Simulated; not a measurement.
# TiSi2 with a Si vacancy: spectral function in the small cell's zone

Wanted: the spectral function A(k,E) of TiSi2 with a Si vacancy along the parent's path.

Program: an electronic-structure code. Level of theory: DFT, PBE, plane-wave PAW, default files, scalar-relativistic. Results are calculated unless marked as measured.

## (1) The host crystal

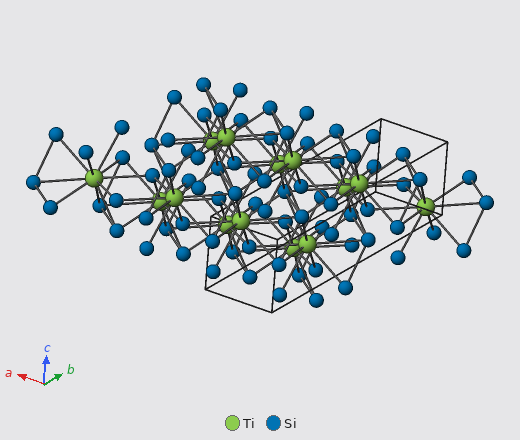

The starting structure, seen from a free direction (titanium green, silicon blue). 3×1×1 cells are drawn. This picture shows the conventional cell, with its axes. Some periodic images of atoms are drawn too.

As a file:

```cif
data_structure
_symmetry_space_group_name_H-M 'Cmcm'
_symmetry_Int_Tables_number 63
_cell_length_a 3.5302
_cell_length_b 13.5186
_cell_length_c 3.5652
_cell_angle_alpha 90.000
_cell_angle_beta 90.000
_cell_angle_gamma 90.000
_cell_volume 170.14
loop_
_atom_site_label
_atom_site_type_symbol
_atom_site_symmetry_multiplicity
_atom_site_Wyckoff_symbol
_atom_site_fract_x
_atom_site_fract_y
_atom_site_fract_z
_atom_site_occupancy
Ti1 Ti 4 c 0.00000 0.89688 0.25000 1
Si1 Si 4 c 0.50000 0.74969 0.25000 1
Si2 Si 4 c 0.00000 0.55825 0.25000 1
```

## (2) The host crystal

The perfect host is the reference for the supercell.

Input file input.yaml:

```yaml
crystal:
  lattice:
    - [1.765105025, -6.759281535, 0.0]
    - [1.765105025, 6.759281535, 0.0]
    - [0.0, 0.0, 3.56517397]
  atoms:
    - { symbol: Ti, position: [0.10311808, 0.89688192, 0.25] }
    - { symbol: Ti, position: [0.89688192, 0.10311808, 0.75] }
    - { symbol: Si, position: [0.75031482, 0.24968518, 0.25] }
    - { symbol: Si, position: [0.24968518, 0.75031482, 0.75] }
    - { symbol: Si, position: [0.44174855, 0.55825145, 0.25] }
    - { symbol: Si, position: [0.55825145, 0.44174855, 0.75] }
kpoints:
  mp_grid: { grid: [12, 12, 12] }
  band_path:
    path:
      - [[0.0, 0.0, 0.0], [-0.5, 0.5, 0.0], [-0.267048, 0.732952, 0.0]]
      - [[0.267048, 0.267048, 0.0], [0.0, 0.0, 0.0], [0.0, 0.0, 0.5], [0.267048, 0.267048, 0.5]]
      - [[-0.267048, 0.732952, 0.5], [-0.5, 0.5, 0.5]]
    npoints: 11
scf:
  occupations: { method: fermi_dirac, width: 0.05 }
  n_extra_bands: 12
hamiltonian:
  xc: pbe
  pseudopotentials: { kind: paw }
output:
  forces: true
  stress: true
  dos:
    projected: true
    de: 0.05
    e_range: [-30, 12]
    nscf_kmesh: { grid: [16, 16, 16] }
  fatbands: true
```

Launch:

```console
dft run input.yaml --threads 2 --pin off --max-ram 6144MiB --backend cpu --events-out ev --progress --plain --runs-dir out
```

Numbers of over 12 decimals in the logs are rounded to 6 here.

The log of the run:

```text
scf.n_extra_bands = 12 over 20 filled bands (N_el = 40.0): the run solves 32 bands
Engine: dft, aarch64-unknown-linux-gnu
Pseudopotentials: kind: paw
Pseudopotential: Ti, paw, valence charge 12, recommended cutoff 420 eV (normal), Ti.paw
Pseudopotential: Si, paw, valence charge 4, recommended cutoff 420 eV (normal), Si.paw
Functional definition: PBE
  parameter kappa = 0.804
  parameter beta = 0.066725
  exchange = pbe_x(kappa = kappa, mu = beta*pi^2/3)
  correlation = pbe_c(beta = beta)
Crystal: 6 atoms, lattice volume = 85.071 Å³
Basis set: ecut = 420 eV, 1669 PW (Γ), exchange–correlation on 96×96×48 points (8 copies of the dense FFT grid, shifted against one another)
Bands: 32, of which v1, the nominal top of the filled ones, is band 20 counted from 1 (19 counted from 0)
Symmetry: 8 space group operations
Space group: Cmcm (ITA 63), of the structure as read, at distance tolerance 4.4e-5 Å
k-points: 301 of 1728
Non-local potential: Ti, projectors of the file, l = 0: 3, l = 1: 2, l = 2: 3, l = 3: 1
Non-local potential: Si, projectors of the file, l = 0: 2, l = 1: 2, l = 2: 2
PAW form: soft (Blöchl's): semilocal exchange-correlation on the pseudo side does not see the compensation charge
PAW one-centre angular grid: Ti, 590 points (default); XC on 64 Gauss nodes
PAW one-centre angular grid: Si, 110 points (default); XC on 64 Gauss nodes
Initial density: superposition of atomic densities (neutral atoms: chi_scale 0, normalization atom), corrected by the library's trained network
Initial wavefunctions: pseudopotential atomic-orbital guess
Functional: x = pbe(κ = 0.804, μ = 0.219515), c = pbe(β = 0.066725)
SCF iter   1: F=—  HF=-7545.969938 eV  |F-HF|=—  |Δ(HF+E_count)|=         —  Δρ=5.87e-3  dr2=4.56e-2  ethr=1.77e-3  ⟨swp⟩=5.4  Hψ=44644  notcnv=0  defer=106
preconditioner: auto → Kerker (q_TF=auto, 2.406 Å⁻¹)  [metal: Δε(μ)=0.002 eV  Ē_g=7.639 eV  σ=0.050 eV  W_gap=0.01  n_scr=18 (ndim 8)  ℏωp=19.7 eV  f_vac=0.000  D(μ)=1.67/eV (n_scr^D=10)]
SCF iter   2: F=—  HF=-7545.965978 eV  |F-HF|=—  |Δ(HF+E_count)|=   3.96e-3  Δρ=3.04e-3  dr2=1.45e-2  ethr=1.14e-4  ⟨swp⟩=1.8  Hψ=12893  notcnv=0  defer=570
SCF iter   3: F=—  HF=-7545.964358 eV  |F-HF|=—  |Δ(HF+E_count)|=   1.62e-3  Δρ=3.01e-4  dr2=2.63e-4  ethr=3.63e-5  ⟨swp⟩=2.0  Hψ=9667  notcnv=0  defer=570
SCF iter   4: F=—  HF=-7545.964327 eV  |F-HF|=—  |Δ(HF+E_count)|=   3.06e-5  Δρ=8.89e-5  dr2=1.38e-5  ethr=6.56e-7  ⟨swp⟩=2.1  Hψ=10720  notcnv=0  defer=570
SCF iter   5: F=—  HF=-7545.964408 eV  |F-HF|=—  |Δ(HF+E_count)|=   8.03e-5  Δρ=1.71e-5  dr2=6.25e-7  ethr=3.46e-8  ⟨swp⟩=2.1  Hψ=11252  notcnv=0  defer=571
SCF iter   6: F=-7545.964407 eV  HF=-7545.964407 eV  |F-HF|=1.01e-8  |Δ(HF+E_count)|=   6.80e-8  Δρ=4.46e-6  dr2=2.03e-8  ethr=2.50e-10  ⟨swp⟩=8.5  Hψ=42229  notcnv=0
SCF 1 converged in 6 iterations: F = -7545.964407 eV  dr2 = 2.03e-8
  greatest PAW one-centre occupation: 0.999 electrons in one spin orbital (limit 2), on the Ti atom at site 1 (counted from 0), in its partial waves of l = 0
NSCF: frozen V_eff on 69 k-points
NSCF: frozen V_eff on 657 k-points
SCF converged after 6 iterations
Free energy (F): -7545.964407 eV
Harris-Foulkes:  -7545.964407 eV  (|F-HF|=1.01e-8)
Internal energy: -7545.950880 eV  (E = F + TS)
E sigma→0 (E₀):  -7545.957644 eV
Entropy (-TS):   -0.013527 eV (-2.255 meV/atom)
Fermi energy:    12.954789 eV
--- Per-component energies (eV) ---
  E_band       = -223.581109
  E_kinetic    = 720.757479
  E_local      = -2069.738134  (includes V_loc(G=0)·N_el)
  E_nonlocal   = 118.714231
  E_hartree    = 900.659790
  E_xc         = -423.443018
  E_vxc        = -441.474376  (∫ρ·V_xc dr)
  E_paw        = -4147.083568  (= ΣΔE_a)
  E_vpaw       = -353.159915  (= ΣTr[D̂ρ^β])
  E_aug_tail   = 0.000284  (compensation charges beyond the density's cutoff)
  E_ewald      = -2645.817945
  E_smearing   = -0.013527  (= −TS)
  E_closure    = -0.000000  (closes the sum)
  Σ components = -7545.964407   (vs F -7545.964407, Δ=0.00e0)
--- Forces (eV/Å), atoms counted from 1 ---
  atom   1  Ti     0.00000000     0.00835305     0.00000000
  atom   2  Ti     0.00000000    -0.00835305     0.00000000
  atom   3  Si     0.00000000     0.00104768     0.00000000
  atom   4  Si     0.00000000    -0.00104768     0.00000000
  atom   5  Si     0.00000000     0.18588357     0.00000000
  atom   6  Si     0.00000000    -0.18588357     0.00000000
  max |Σ_I F_I| component: 2.78e-17 eV/Å
--- Stress (GPa, compression-positive) ---
        1.710639       0.000000       0.000000
        0.000000       1.653225       0.000000
        0.000000       0.000000       2.177991
  P = ⅓ Tr σ = 1.8473 GPa (18.473 kbar)
--- Band table (eV; the first three rows and the last of 301) ---
  k-point 0: bands = [... 16 lower, 10.8144, 10.8711, 10.8920, 13.4345, 13.6821, 13.7887, 13.8577, 14.3292, ... 8 higher]
  k-point 1: bands = [... 16 lower, 10.8359, 10.8649, 11.1552, 13.2561, 13.5646, 13.7325, 13.9628, 14.5888, ... 8 higher]
  k-point 2: bands = [... 16 lower, 10.9187, 11.0170, 11.7967, 12.8948, 13.3122, 13.4826, 14.3939, 14.6742, ... 8 higher]
  k-point 300: bands = [... 16 lower, 10.9260, 10.9260, 12.0894, 12.0894, 13.4396, 13.4396, 14.6405, 14.6405, ... 8 higher]
```

The job ended after 42 s (2 threads of Arm Neoverse V2, shared host; peak memory 1 GiB; 84 s of CPU time).

The column dr2 measures how far the density is from self-consistency, as an energy; F and HF (Harris–Foulkes) agree once it is small.

Numbers from this step:

```yaml
free_energy: -7545.9644 eV
energy_at_zero_smearing: -7545.9576 eV
smearing_term_ts: 0.01353 eV
fermi_energy: 12.95 eV
symmetry_operations: 8
pressure: 1.847 GPa
zero_of_energy: Fermi level
share_of_occupied_states_in_no_projected_shell: 0.017 of the occupied states in the window
dos_at_the_fermi_level: 1.347 states/eV/cell
```

Electronic bands along the path, in eV, zero at the Fermi level; # counts the bands kept:

| point | #9 | #10 | #11 | #12 | #13 | #14 | #15 | #16 |
| --- | --- | --- | --- | --- | --- | --- | --- | --- |
| Γ | -2.15 | -2.09 | -2.07 | 0.47 | 0.72 | 0.83 | 0.90 | 1.37 |
| Y | -2.52 | -1.95 | -1.18 | 0.40 | 0.66 | 0.75 | 0.92 | 1.14 |
| C0 | -1.73 | -1.12 | -0.77 | -0.72 | -0.22 | 1.16 | 1.41 | 1.57 |
| jump to Σ0 | -1.73 | -1.12 | -0.77 | -0.72 | -0.22 | 1.16 | 1.41 | 1.57 |
| Γ | -2.15 | -2.09 | -2.07 | 0.47 | 0.72 | 0.83 | 0.90 | 1.37 |
| Z | -1.63 | -1.63 | -0.03 | -0.03 | 0.84 | 0.84 | 1.48 | 1.48 |
| A0 | -3.36 | -3.36 | -2.36 | -2.36 | 1.81 | 1.81 | 1.90 | 1.90 |
| jump to E0 | -3.36 | -3.36 | -2.36 | -2.36 | 1.81 | 1.81 | 1.90 | 1.90 |
| T | -2.03 | -2.03 | -0.87 | -0.87 | 0.48 | 0.48 | 1.68 | 1.68 |

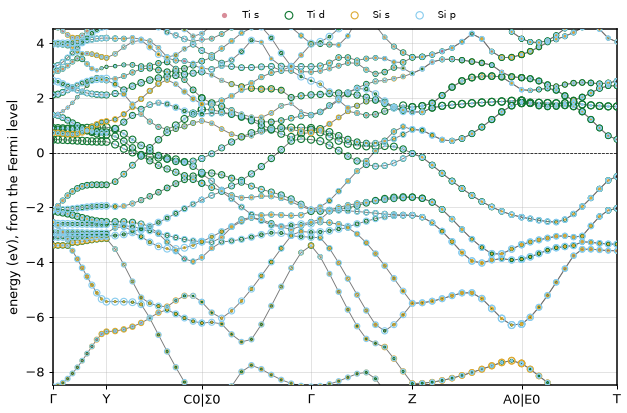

Electronic bands along the path; dots are coloured as in the legend, and their area grows with the weight.

The DOS has structure finer than the step of the table below, so its rows give means over 1 eV, whole bins alone (the curve runs from -14.6 to 3.62 eV). Peaks (eV: height): total -2.5: 4.66, 1.6: 7.87, 2.6: 6.58, 3.1: 5.93; Si 3p -5.0: 1.48, -3.1: 2.64, 1.6: 1.14, 3.3: 1.50; Ti 3d -1.7: 2.07, 1.6: 5.69, 2.6: 3.72; Si 3s -10.9: 0.967, -7.7: 0.867, 2.6: 0.912, 3.1: 0.688; Ti 4s -11.6: 0.184, -5.3: 0.170, 1.6: 0.226, 3.1: 0.436.

* holds the states left over by the projection beside any projected weight of its own. DOS against E, zero at the Fermi level; means over each step; values in states/eV/cell:

| E (eV) | total | Si 3p | Ti 3d | Si 3s | Ti 4s | Ti 4p* |
| --- | --- | --- | --- | --- | --- | --- |
| -14 | 0 | 0 | 0 | 0 | 0 | 0 |
| -13 | 0.192 | 0.0154 | 5.0e-4 | 0.105 | 0.0697 | 7.3e-4 |
| -12 | 0.661 | 0.130 | 0.00642 | 0.351 | 0.167 | 0.00641 |
| -11 | 1.25 | 0.326 | 0.0398 | 0.710 | 0.157 | 0.0202 |
| -10 | 1.30 | 0.420 | 0.0836 | 0.703 | 0.0722 | 0.0205 |
| -9 | 1.06 | 0.383 | 0.107 | 0.523 | 0.0390 | 0.0131 |
| -8 | 1.41 | 0.518 | 0.157 | 0.662 | 0.0578 | 0.0183 |
| -7 | 1.16 | 0.405 | 0.156 | 0.538 | 0.0473 | 0.0155 |
| -6 | 1.41 | 0.807 | 0.169 | 0.317 | 0.100 | 0.0186 |
| -5 | 2.05 | 1.28 | 0.286 | 0.304 | 0.135 | 0.0371 |
| -4 | 2.69 | 1.76 | 0.493 | 0.261 | 0.0999 | 0.0685 |
| -3 | 3.88 | 2.33 | 1.18 | 0.205 | 0.0524 | 0.111 |
| -2 | 3.88 | 1.67 | 1.93 | 0.133 | 0.0257 | 0.118 |
| -1 | 2.32 | 0.703 | 1.43 | 0.0864 | 0.0123 | 0.0963 |
| 0 | 1.73 | 0.358 | 1.23 | 0.0482 | 0.0105 | 0.0819 |
| 1 | 4.16 | 0.852 | 2.68 | 0.315 | 0.0629 | 0.250 |
| 2 | 5.82 | 0.916 | 3.87 | 0.532 | 0.175 | 0.325 |
| 3 | 5.34 | 1.24 | 2.64 | 0.655 | 0.351 | 0.451 |

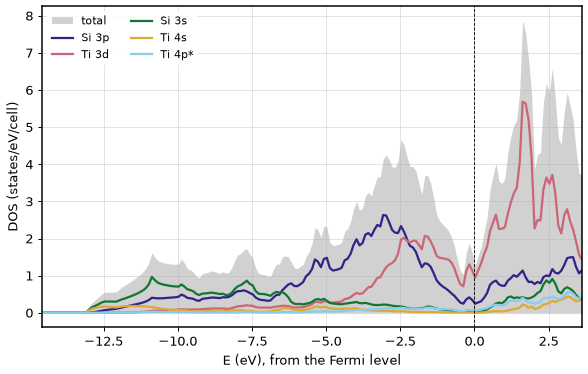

DOS, plotted against E.

The spectra weight each projected shell by its atomic cross section (Dirac–Hartree–Slater) and angular factor, for unpolarised light with the analyser at 54.7° from the beam. Broadening, on top of any smearing of the DOS itself: a Gaussian of 0.45 eV and a Lorentzian of 0.05 eV plus 0.05 times the binding energy (full widths), Fermi edge at 300 K. Curves are cut 10 eV under the photon energy, above any shell that the free atom's threshold puts out of reach, or at the lower edge of the window: 11.2 eV at 21.2 eV, 14.6 eV at 40.8 eV, 14.6 eV at 250 eV, 14.6 eV at 1486.7 eV and 14.6 eV at 8047.8 eV. Dipole terms alone, which is rough above 3 keV; no background, satellites or final-state effects.

How the area divides among the shells (%):

| shell | 21.2 eV | 40.8 eV | 250 eV | 1486.7 eV | 8047.8 eV |
| --- | --- | --- | --- | --- | --- |
| Ti 4s | 0.3 | 0.4 | 1.3 | 5.3 | 11.4 |
| Ti 3d | 88.2 | 83.2 | 53.6 | 13.5 | 1.2 |
| Si 3s | 2.9 | 6.2 | 18.1 | 58.9 | 80.8 |
| Si 3p | 8.4 | 10.1 | 26.7 | 21.6 | 6.2 |

The DOS rests on a finite mesh, so a small value at the Fermi level is uncertain. At the Fermi level the DOS is 1.35 states/eV a cell, and on the broadened curves Ti 3d holds 73 % of the total there.

(Part 1 of 4 ends here.)

[Logs are printed without paths, hosts, clocks, repeated set-up lines and the standing remarks that a program may print on its own settings, such as how far it seeks lower states.]

[Hosts, paths, dates, database ids (printed as entryN), source tags and the programs' standing remarks are cut or masked in the printed files.]

[Maps of the electrostatic potential energy from the program leave out the sawtooth potential of an applied field or a dipole correction, so their vacuum need not be flat; work functions include it.]
